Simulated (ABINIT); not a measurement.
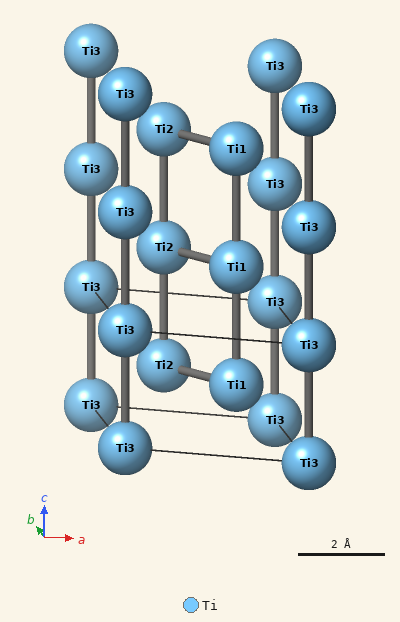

Fig. 1: The structure as given in the input (ball-and-stick view of the cell of the calculation, repeated 1 × 1 × 3, seen slightly off an axis; atoms are numbered from 1 in the order of the input). An atom can appear more than once, as a periodic image.

**Ti: positron calculation (part 1 of 2)**

- system: Ti (P6/mmm, 3 atoms in the cell)
- method: Kohn-Sham DFT of a periodic cell, PBEsol, JTH PAW PBE v2.0, no spin polarisation (ABINIT 10.8.3)

The structure derives from a Materials Project entry.

**Input file**
```
# Datasets
ndtset 2

# Pseudopotentials
pp_dirpath "./"
pseudos "Ti.GGA_PBE-JTH.xml"

# Structure
acell 3*1.0
rprim
     8.6310875383     0.0000000000     0.0000000000
    -4.3155437692     7.4747410705     0.0000000000
     0.0000000000     0.0000000000     5.3408276316
ntypat 1
znucl 22
natom 3
typat 1 1 1
xred
            2/3            1/3            1/2
            1/3            2/3            1/2
            0.0            0.0            0.0

# Plane-wave basis
ecut 13.0
pawecutdg 26.0

# Exchange and correlation
ixc -116133

# SCF cycle
nstep 80

# Output
iomode 3
prteig 0
prtebands 0
prtwf 0

# Dataset 1: electrons
kptopt1 1
ngkpt1 5 5 6
nshiftk1 1
shiftk1 0.0 0.0 0.0
nband1 22
occopt1 7
tsmear1 0.00367493
tolvrs1 1.0e-10
prtden1 1

# Dataset 2: positron in the electrons' density
positron2 1
ixcpositron2 31
getden2 1
kptopt2 0
nkpt2 1
kpt2 0.0 0.0 0.0
nband2 1
occopt2 2
occ2 1.0
posocc2 1.0
toldfe2 1.0e-7
nline2 10
nnsclo2 2
optforces2 0
optstress2 0
prtden2 0
```

Run on 1 thread of Arm Neoverse V1, 112 GiB of memory available, shared host.

Launch command:
```bash
abinit run.abi > log 2>&1
```

**What the program printed**
```
.Version 10.8.3 of ABINIT
 DATASET    1 : space group P6/m m m (#191); Bravais hP (primitive hexag.)
================================================================================
 Values of the parameters that define the memory need for DATASET  1.
     intxc =       0    ionmov =       0      iscf =      17    lmnmax =      18
     lnmax =       6     mgfft =      30  mpssoang =       3    mqgrid =    3001
     natom =       3  nloc_mem =       2    nspden =       1   nspinor =       1
    nsppol =       1      nsym =      24    n1xccc =       1    ntypat =       1
    occopt =       7   xclevel =       2
       mpw =         785          nfft =       16200          nkpt =          20
 PAW method is used; the additional fine FFT grid is defined by:
   mgfftf=        40    nfftf =     43200
================================================================================
================================================================================

 DATASET    2 : space group P6/m m m (#191); Bravais hP (primitive hexag.)
================================================================================
 Values of the parameters that define the memory need for DATASET  2.
     intxc =       0    ionmov =       0      iscf =      17    lmnmax =      18
     lnmax =       6     mgfft =      30  mpssoang =       3    mqgrid =    3001
     natom =       3  nloc_mem =       2    nspden =       1   nspinor =       1
    nsppol =       1      nsym =      24    n1xccc =       1    ntypat =       1
    occopt =       2   xclevel =       2
       mpw =         386          nfft =       16200          nkpt =           1
 PAW method is used; the additional fine FFT grid is defined by:
   mgfftf=        40    nfftf =     43200
================================================================================
================================================================================

--------------------------------------------------------------------------------
------------- Echo of variables that govern the present computation ------------
--------------------------------------------------------------------------------
 -outvars: echo values of preprocessed input variables --------
            acell      1.0000000000E+00  1.0000000000E+00  1.0000000000E+00 Bohr
              amu      4.78800000E+01
             ecut      1.30000000E+01 Hartree
           getden1          0
           getden2          1
              ixc     -116133
      ixcpositron1          1
      ixcpositron2         31
           jdtset        1    2
           kptopt1          1
           kptopt2          0
         kptrlatt        5    0    0      0    5    0      0    0    6
          kptrlen1     3.20449658E+01
          kptrlen2     3.00000000E+01
            natom           3
            nband1         22
            nband2          1
           ndtset           2
            ngfft          30      30      18
          ngfftdg          40      40      27
             nkpt1         20
             nkpt2          1
            nline1          4
            nline2         10
           nnsclo1          0
           nnsclo2          2
            nstep          80
             nsym          24
           ntypat           1
           occopt1          7
           occopt2          2
        optforces1          2
        optforces2          0
        optstress1          1
        optstress2          0
        pawecutdg      2.60000000E+01 Hartree
         positron1          0
         positron2          1
           prtden1          1
           prtden2          0
        prtebands           0
           prteig           0
            prtwf           0
            rprim      8.6310875383E+00  0.0000000000E+00  0.0000000000E+00
                      -4.3155437692E+00  7.4747410705E+00  0.0000000000E+00
                       0.0000000000E+00  0.0000000000E+00  5.3408276316E+00
           shiftk1     0.00000000E+00  0.00000000E+00  0.00000000E+00
           shiftk2     5.00000000E-01  5.00000000E-01  5.00000000E-01
          spgroup         191
           toldfe1     0.00000000E+00 Hartree
           toldfe2     1.00000000E-07 Hartree
           tolvrs1     1.00000000E-10
           tolvrs2     0.00000000E+00
           tsmear1     3.67493000E-03 Hartree
           tsmear2     1.00000000E-02 Hartree
            typat      1  1  1
           useylm           1
           xangst      2.2836874137E+00  1.3184875431E+00  1.4131221340E+00
                      -1.7639482992E-11  2.6369750862E+00  1.4131221340E+00
                       0.0000000000E+00  0.0000000000E+00  0.0000000000E+00
            xcart      4.3155437691E+00  2.4915803568E+00  2.6704138158E+00
                      -3.3333791858E-11  4.9831607137E+00  2.6704138158E+00
                       0.0000000000E+00  0.0000000000E+00  0.0000000000E+00
             xred      6.6666666667E-01  3.3333333333E-01  5.0000000000E-01
                       3.3333333333E-01  6.6666666667E-01  5.0000000000E-01
                       0.0000000000E+00  0.0000000000E+00  0.0000000000E+00
            znucl       22.00000

================================================================================

 chkinp: Checking input parameters for consistency, jdtset=   1.

 chkinp: Checking input parameters for consistency, jdtset=   2.

================================================================================
== DATASET  1 ==================================================================

--- !DatasetInfo
iteration_state: {dtset: 1, }
dimensions: {natom: 3, nkpt: 20, mband: 22, nsppol: 1, nspinor: 1, nspden: 1, mpw: 785, }
cutoff_energies: {ecut:  13.0, pawecutdg:  26.0, }
electrons: {nelect:   3.60000000E+01, charge:   0.00000000E+00, occopt:   7.00000000E+00, tsmear:   3.67493000E-03, }
meta: {optdriver: 0, ionmov: 0, optcell: 0, iscf: 17, paral_kgb: 0, }
...

 Real(R)+Recip(G) space primitive vectors, cartesian coordinates (Bohr,Bohr^-1):
 R(1)=  8.6310875  0.0000000  0.0000000  G(1)=  0.1158603  0.0668919  0.0000000
 R(2)= -4.3155438  7.4747411  0.0000000  G(2)=  0.0000000  0.1337839  0.0000000
 R(3)=  0.0000000  0.0000000  5.3408276  G(3)=  0.0000000  0.0000000  0.1872369
 Unit cell volume ucvol=  3.4456427E+02 bohr^3
 Angles (23,13,12)=  9.00000000E+01  9.00000000E+01  1.20000000E+02 degrees

 Coarse grid specifications (used for wave-functions):

 getcut: wavevector=  0.0000  0.0000  0.0000  ngfft=  30  30  18
         ecut(hartree)=     13.000   => boxcut(ratio)=   2.07648

 Fine grid specifications (used for densities):

 getcut: wavevector=  0.0000  0.0000  0.0000  ngfft=  40  40  27
         ecut(hartree)=     26.000   => boxcut(ratio)=   2.01903

--- Pseudopotential description ------------------------------------------------
- pspini: atom type   1  psp file is ./Ti.GGA_PBE-JTH.xml
 Pseudopotential format is: paw10
 basis_size (lnmax)=  6 (lmn_size= 18), orbitals=   0   0   1   1   2   2
 Spheres core radius: rc_sph= 2.30802695
 Shapefunction is BESSEL type: shapef(r,l)=aa(1,l)*jl(q(1,l)*r)+aa(2,l)*jl(q(2,l)*r)
 Radius for shape functions =  2.01037111
 Compensation charge density is not taken into account in XC energy/potential

   2.75351742E+03                                ecore*ucvol(ha*bohr**3)
--------------------------------------------------------------------------------

================================================================================

--- !BeginCycle
iteration_state: {dtset: 1, }
solver: {iscf: 17, nstep: 80, nline: 4, wfoptalg: 10, }
tolerances: {tolvrs: 1.00E-10, }
...

     iter   Etot(hartree)      deltaE(h)  residm     nres2
 ETOT  1  -172.59595847824    -1.726E+02 7.254E+00 6.850E+00
 ETOT  2  -175.79841724139    -3.202E+00 7.553E-02 4.492E+00
 ETOT  3  -175.77624590143     2.217E-02 5.914E-02 1.378E-01
 ETOT  4  -175.77895714404    -2.711E-03 6.360E-02 1.066E-01
 ETOT  5  -175.78071279208    -1.756E-03 2.243E-02 6.207E-01
 ETOT  6  -175.77913413861     1.579E-03 4.471E-03 1.026E-02
 ETOT  7  -175.77918782380    -5.369E-05 3.764E-03 2.013E-04
 ETOT  8  -175.77919614591    -8.322E-06 2.829E-03 1.134E-04
 ETOT  9  -175.77919716217    -1.016E-06 3.335E-03 1.576E-05
 ETOT 10  -175.77919737131    -2.091E-07 1.936E-03 4.932E-06
 ETOT 11  -175.77919741928    -4.796E-08 4.425E-03 6.898E-07
 ETOT 12  -175.77919743069    -1.141E-08 1.719E-03 5.648E-08
 ETOT 13  -175.77919743370    -3.011E-09 3.033E-03 2.159E-08
 ETOT 14  -175.77919743436    -6.615E-10 8.842E-04 1.460E-09
 ETOT 15  -175.77919743453    -1.698E-10 1.359E-03 1.732E-10
 ETOT 16  -175.77919743458    -4.414E-11 3.483E-04 1.561E-10
 ETOT 17  -175.77919743459    -1.202E-11 5.041E-04 1.115E-11

 At SCF step   17       nres2   =  1.11E-11 < tolvrs=  1.00E-10 =>converged.

 Cartesian components of stress tensor (hartree/bohr^3)
  sigma(1 1)=  1.29965006E-04  sigma(3 2)=  0.00000000E+00
  sigma(2 2)=  1.29965006E-04  sigma(3 1)=  0.00000000E+00
  sigma(3 3)=  1.00927472E-04  sigma(2 1)=  1.56014733E-13

--- !ResultsGS
iteration_state: {dtset: 1, }
comment   : Summary of ground state results
lattice_vectors:
- [  8.6310875,   0.0000000,   0.0000000, ]
- [ -4.3155438,   7.4747411,   0.0000000, ]
- [  0.0000000,   0.0000000,   5.3408276, ]
lattice_lengths: [   8.63109,    8.63109,    5.34083, ]
lattice_angles: [ 90.000,  90.000, 120.000, ] # degrees, (23, 13, 12)
lattice_volume:   3.4456427E+02
convergence: {deltae: -1.202E-11, res2:  1.115E-11, residm:  5.041E-04, diffor: null, }
etotal    :  -1.75779197E+02
entropy   :   0.00000000E+00
fermie    :   2.79805170E-01
cartesian_stress_tensor: # hartree/bohr^3
- [  1.29965006E-04,   1.56014733E-13,   0.00000000E+00, ]
- [  1.56014733E-13,   1.29965006E-04,   0.00000000E+00, ]
- [  0.00000000E+00,   0.00000000E+00,   1.00927472E-04, ]
pressure_GPa:  -3.5389E+00
xred      :
- [  6.6667E-01,   3.3333E-01,   5.0000E-01, Ti]
- [  3.3333E-01,   6.6667E-01,   5.0000E-01, Ti]
- [  0.0000E+00,   0.0000E+00,   0.0000E+00, Ti]
cartesian_forces: # hartree/bohr
- [  5.19950935E-29,  -5.10329481E-29,  -0.00000000E+00, ]
- [ -4.93953389E-29,   5.25339172E-29,  -0.00000000E+00, ]
- [ -2.59975468E-30,  -1.50096906E-30,  -0.00000000E+00, ]
force_length_stats: {min:   3.00193812E-30, max:   7.28550036E-29, mean:   4.93219900E-29, }
...

 Integrated electronic density in atomic spheres:
 ------------------------------------------------
 Atom  Sphere_radius  Integrated_density
    1        2.30803         10.22377682
    2        2.30803         10.22377682
    3        2.30803         10.11152843

================================================================================

 ----iterations are completed or convergence reached----
```
